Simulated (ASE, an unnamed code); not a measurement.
# Settings and their price: H7C5SNO5 (P2_1/c) (152 atoms)

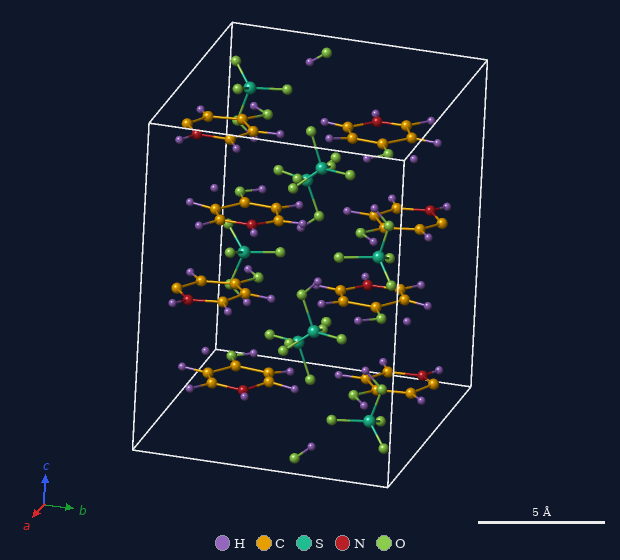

The cell (hydrogen purple, carbon orange, sulfur teal, nitrogen red, oxygen green). Bonds to atoms that aren't drawn are left out. Some periodic images of atoms are drawn too.

The cell holds 152 atoms: 56 H, 40 C, 8 S, 8 N and 40 O. Cell: a = 10.454 Å, b = 10.702 Å, c = 13.679 Å, α = 90.0°, β = 96.5°, γ = 90.0°. It derives from H7C5SNO5 (P2_1/c), repeated 1×1×2. H7C5SNO5, space group P2_1/c, structure from the Crystallography Open Database, 1 x 1 x 2 conventional cells; every coordinate displaced by a Gaussian of 0.03 Å; bonds to H set to neutron lengths (C-H 1.089, N-H 1.015, O-H 0.983, B-H 1.19 Å) where the listed ones are shorter.

Geometry: as in the input.

Reference run: Kohn-Sham DFT, PBE+D4, PAW (set soft_2), plane waves (unnamed code), cutoff 420 eV, Γ point, fermi-dirac smearing of 0.025 eV.

| Quantity | Value |
| --- | --- |
| r.m.s. force component | 1.863 eV/Å |
| pressure | 4.583 GPa |
| gap (highest filled to lowest empty level) | 3.263 eV |
| SCF cycles | 10 |
| time | 19 s on 8 threads of Arm Neoverse V2, shared host |

Variants, in no order:
A. basis.ecutwfc = "250 eV", scf.mixing.preconditioner = "local_kerker" and total_charge = 1
B. cutoff 350 eV
C. dispersion off
D. cutoff 300 eV

Q: Order the variants from the smallest to the largest r.m.s. change of the forces.

C, B, D, A.

```
                                                                                     variant  Δ force, r.m.s. (meV/Å)  share of r.m.s. force (%)
                                                                           C. dispersion off                     6.06                      0.326
                                                                            B. cutoff 350 eV                     16.0                      0.859
                                                                            D. cutoff 300 eV                      103                       5.52
A. basis.ecutwfc = "250 eV", scf.mixing.preconditioner = "local_kerker" and total_charge = 1                      338                       18.1
```

[Logs are printed without paths, hosts, clocks, repeated set-up lines and the standing remarks that a program may print on its own settings, such as how far it seeks lower states.]

[Hosts, paths, dates, database ids (printed as entryN), source tags and the programs' standing remarks are cut or masked in the printed files.]
